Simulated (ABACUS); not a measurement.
**ZnS: band-structure run (part 1 of 2)**

- system: ZnS (F-43m, 2 atoms in the cell)
- method: Kohn-Sham DFT of a periodic cell, TASK, SG15 ONCV 1.2 PBE, no spin polarisation (ABACUS 3.10.1)

The structure derives from an entry of the Crystallography Open Database. It belongs to a series of runs on one base structure; here: bands on the converged density.

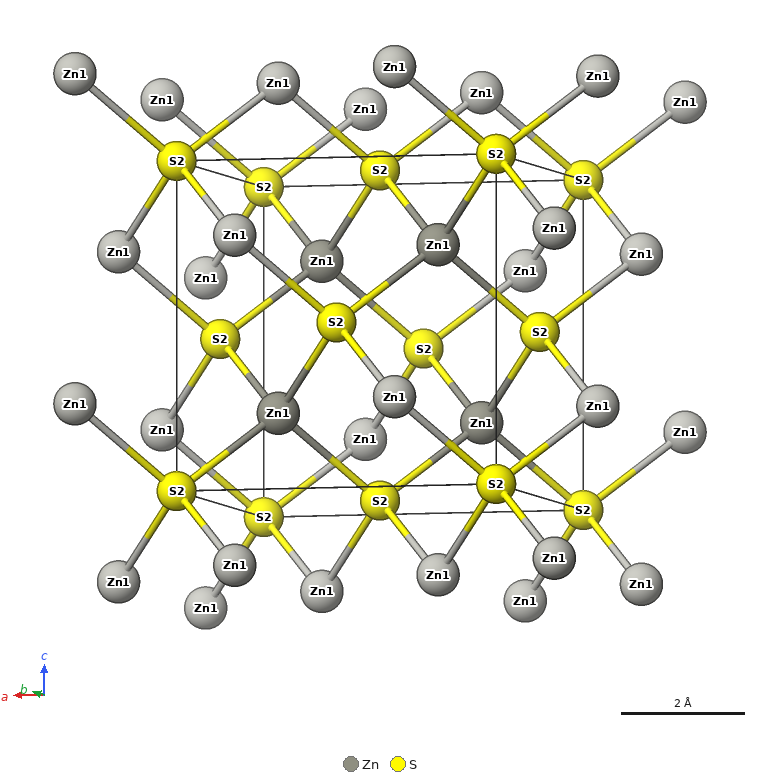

The input geometry (ball-and-stick view of the cell 4 times as large as that of the calculation, set on its symmetry axes, seen at an oblique angle; neighbours outside the cell are drawn fainter; atoms are numbered from 1 in the order of the input). Near neighbours in the crystal (not all of them lie inside the picture): Zn has 4 S at 2.34 Å; S has 4 Zn at 2.34 Å.

### The input
```
INPUT_PARAMETERS
suffix              ZnS
calculation         nscf
basis_type          pw
pseudo_dir          ./
symmetry            -1
dft_functional      MGGA_X_TASK+LDA_C_PW
ecutwfc             97.0
pseudo_rcut         10
nspin               1
nbands              23
ks_solver           dav
smearing_method     fd
smearing_sigma      0.00367493
scf_thr             1e-08
scf_nmax            100
mixing_type         broyden
mixing_beta         0.7
mixing_tau          1
init_chg            file
pw_diag_thr         1e-07
out_band            1
kpar                4
```

### File STRU
```
ATOMIC_SPECIES
Zn 65.3800 Zn_ONCV_PBE-1.2.upf
S 32.0600 S_ONCV_PBE-1.2.upf

LATTICE_CONSTANT
1.8897261246

LATTICE_VECTORS
0.0000000000 2.7020000000 2.7020000000
2.7020000000 0.0000000000 2.7020000000
2.7020000000 2.7020000000 0.0000000000

ATOMIC_POSITIONS
Direct

Zn
0.0
1
0.7500000000 0.7500000000 0.7500000000 1 1 1

S
0.0
1
0.0000000000 0.0000000000 0.0000000000 1 1 1
```

### File KPT
```
K_POINTS
12
Line
0.00000000 0.00000000 0.00000000 10 // G
0.50000000 0.00000000 0.50000000 10 // X
0.50000000 0.25000000 0.75000000 10 // W
0.37500000 0.37500000 0.75000000 10 // K
0.00000000 0.00000000 0.00000000 10 // G
0.50000000 0.50000000 0.50000000 10 // L
0.62500000 0.25000000 0.62500000 10 // U
0.50000000 0.25000000 0.75000000 10 // W
0.50000000 0.50000000 0.50000000 10 // L
0.37500000 0.37500000 0.75000000 1 // K
0.62500000 0.25000000 0.62500000 10 // U
0.50000000 0.00000000 0.50000000 1 // X
```

Machine: 4 threads of Intel Xeon (Sapphire Rapids), 16 GiB of memory available, shared host.

Launched with:
```bash
OMP_NUM_THREADS=1 mpirun -np 4 abacus > log
```

### Output
```
ABACUS v3.10.1

               Atomic-orbital Based Ab-initio Computation at UStc

 ------------------------------------------------------------------------------------

 READING GENERAL INFORMATION
                           global_out_dir = OUT.ZnS/
                           global_in_card = INPUT
                               pseudo_dir = ./
                              orbital_dir =
                                    DSIZE = 4
                                    GSIZE = 1

 READING UNITCELL INFORMATION
                                    ntype = 2
                  lattice constant (Bohr) = 1.88973
              lattice constant (Angstrom) = 1

 READING ATOM TYPE 1
                               atom label = Zn
                      L=0, number of zeta = 1
                      L=1, number of zeta = 1
                      L=2, number of zeta = 1
             number of atom for this type = 1

 READING ATOM TYPE 2
                               atom label = S
                      L=0, number of zeta = 1
                      L=1, number of zeta = 1
                      L=2, number of zeta = 1
             number of atom for this type = 1

                        TOTAL ATOM NUMBER = 2
DIRECT COORDINATES
    atom                   x                   y                   z     mag                  vx                  vy                  vz
taud_Zn1            0.7500000000        0.7500000000        0.7500000000  0.0000        0.0000000000        0.0000000000        0.0000000000
taud_S1            0.0000000000        0.0000000000        0.0000000000  0.0000        0.0000000000        0.0000000000        0.0000000000

                          Volume (Bohr^3) = 266.246
                             Volume (A^3) = 39.4535

 Lattice vectors: (Cartesian coordinate: in unit of a_0)
                   +0              +2.702              +2.702
               +2.702                  +0              +2.702
               +2.702              +2.702                  +0
 Reciprocal vectors: (Cartesian coordinate: in unit of 2 pi/a_0)
            -0.185048           +0.185048           +0.185048
            +0.185048           -0.185048           +0.185048
            +0.185048           +0.185048           -0.185048
 The esolver type has been set to : ksdft_pw

                PAO radial cut off (Bohr) = 10

 Read in pseudopotential file is Zn_ONCV_PBE-1.2.upf
                     pseudopotential type = NC
          exchange-correlation functional = PBE
                 nonlocal core correction = 0
                        valence electrons = 20
                                     lmax = 2
                           number of zeta = 0
                     number of projectors = 6
                           L of projector = 0
                           L of projector = 0
                           L of projector = 1
                           L of projector = 1
                           L of projector = 2
                           L of projector = 2
 XC functional updated to : MGGA_X_TASK+LDA_C_PW
          exchange-correlation functional = MGGA_X_TASK+LDA_C_PW
                PAO radial cut off (Bohr) = 10

 Read in pseudopotential file is S_ONCV_PBE-1.2.upf
                     pseudopotential type = NC
          exchange-correlation functional = PBE
                 nonlocal core correction = 0
                        valence electrons = 6
                                     lmax = 1
                           number of zeta = 0
                     number of projectors = 4
                           L of projector = 0
                           L of projector = 0
                           L of projector = 1
                           L of projector = 1
 XC functional updated to : MGGA_X_TASK+LDA_C_PW
          exchange-correlation functional = MGGA_X_TASK+LDA_C_PW
     initial pseudo atomic orbital number = 0

 SETUP THE ELECTRONS NUMBER
            electron number of element Zn = 20
      total electron number of element Zn = 20
             electron number of element S = 6
       total electron number of element S = 6
            AUTOSET number of electrons:  = 26
                           occupied bands = 13
                                   NBANDS = 23
                                   NLOCAL = 18

%%%%%%%%%%%%%%%%%%%%%%%%%%%%%%%%%%%%%%%%%%%%%%%%%%%%%%%%%%%%%%%%%%%%%%%%%%%%%%%%%%%%%%%%%%%%%%%%%%%%%%%%%%
 Warning: the number of valence electrons in pseudopotential > 12 for Zn: [Ar] 3d10 4s2
 Pseudopotentials with additional electrons can yield (more) accurate outcomes, but may be less efficient.
 If you're confident that your chosen pseudopotential is appropriate, you can safely ignore this warning.
%%%%%%%%%%%%%%%%%%%%%%%%%%%%%%%%%%%%%%%%%%%%%%%%%%%%%%%%%%%%%%%%%%%%%%%%%%%%%%%%%%%%%%%%%%%%%%%%%%%%%%%%%%

 SETUP THE PLANE WAVE BASIS
 energy cutoff for charge/potential (unit:Ry) = 388
            fft grid for charge/potential = [ 45, 45, 45 ]
                        fft grid division = [ 1, 1, 1 ]
        big fft grid for charge/potential = [ 45, 45, 45 ]
                                     nbxx = 91125
                                     nrxx = 91125

 SETUP PLANE WAVES FOR CHARGE/POTENTIAL
                    number of plane waves = 34333
                         number of sticks = 1393

 PARALLEL PW FOR CHARGE/POTENTIAL
     PROC   COLUMNS(POT)             PW
        1           1393          34333
 --------------- sum -------------------
        1           1393          34333
                            number of |g| = 343
                                  max |g| = 35.0646
                                  min |g| = 0

----------- Double Check Mixing Parameters Begin ------------
mixing_type: broyden
mixing_beta: 0.7
mixing_gg0: 1
mixing_gg0_min: 0.1
mixing_ndim: 8
----------- Double Check Mixing Parameters End ------------

 SETUP K-POINTS
                                    nspin = 1
                                   nkstot = 102
K-POINTS DIRECT COORDINATES
 KPOINTS    DIRECT_X    DIRECT_Y    DIRECT_Z  WEIGHT
       1  0.00000000  0.00000000  0.00000000  1.0000
       2  0.05000000  0.00000000  0.05000000  1.0000
       3  0.10000000  0.00000000  0.10000000  1.0000
       4  0.15000000  0.00000000  0.15000000  1.0000
       5  0.20000000  0.00000000  0.20000000  1.0000
       6  0.25000000  0.00000000  0.25000000  1.0000
       7  0.30000000  0.00000000  0.30000000  1.0000
       8  0.35000000  0.00000000  0.35000000  1.0000
       9  0.40000000  0.00000000  0.40000000  1.0000
      10  0.45000000  0.00000000  0.45000000  1.0000
      11  0.50000000  0.00000000  0.50000000  1.0000
      12  0.50000000  0.02500000  0.52500000  1.0000
      13  0.50000000  0.05000000  0.55000000  1.0000
      14  0.50000000  0.07500000  0.57500000  1.0000
      15  0.50000000  0.10000000  0.60000000  1.0000
      16  0.50000000  0.12500000  0.62500000  1.0000
      17  0.50000000  0.15000000  0.65000000  1.0000
      18  0.50000000  0.17500000  0.67500000  1.0000
      19  0.50000000  0.20000000  0.70000000  1.0000
      20  0.50000000  0.22500000  0.72500000  1.0000
      21  0.50000000  0.25000000  0.75000000  1.0000
      22  0.48750000  0.26250000  0.75000000  1.0000
      23  0.47500000  0.27500000  0.75000000  1.0000
      24  0.46250000  0.28750000  0.75000000  1.0000
      25  0.45000000  0.30000000  0.75000000  1.0000
      26  0.43750000  0.31250000  0.75000000  1.0000
      27  0.42500000  0.32500000  0.75000000  1.0000
      28  0.41250000  0.33750000  0.75000000  1.0000
      29  0.40000000  0.35000000  0.75000000  1.0000
      30  0.38750000  0.36250000  0.75000000  1.0000
[... 72 further k points ...]

           k-point number in this process = 26
       minimum distributed K point number = 25

[... K-POINTS CARTESIAN COORDINATES: 26 rows ...]

[... K-POINTS DIRECT COORDINATES: 26 rows ...]

 SETUP PLANE WAVES FOR WAVE FUNCTIONS
     energy cutoff for wavefunc (unit:Ry) = 97
              fft grid for wave functions = [ 45, 45, 45 ]
                    number of plane waves = 5209
                         number of sticks = 397

 PARALLEL PW FOR WAVE FUNCTIONS
     PROC   COLUMNS(POT)             PW
        1            397           5209
 --------------- sum -------------------
        1            397           5209

 SETUP NONLOCAL PSEUDOPOTENTIALS IN PLANE WAVE BASIS
 Zn non-local projectors:
 projector 1 L=0
 projector 2 L=0
 projector 3 L=1
 projector 4 L=1
 projector 5 L=2
 projector 6 L=2
 S non-local projectors:
 projector 1 L=0
 projector 2 L=0
 projector 3 L=1
 projector 4 L=1
      TOTAL NUMBER OF NONLOCAL PROJECTORS = 26

 Init Non-Local PseudoPotential table :
 Init Non-Local-Pseudopotential done.

                                     npwx = 4316

 -------------------------------------------
 NONSELF-CONSISTENT
 -------------------------------------------
                                 init_chg = file
 try to read charge from file
 Read in the charge density: OUT.ZnS//ZnS-CHARGE-DENSITY.restart
 try to read kinetic energy density from file
 Read in the kinetic energy density: OUT.ZnS//ZnS-TAU-DENSITY.restart
```

The ABACUS run behind this: 2 atoms in its input, one SCF iteration, on 4 MPI ranks of Intel Xeon Platinum 8488C (Sapphire Rapids).
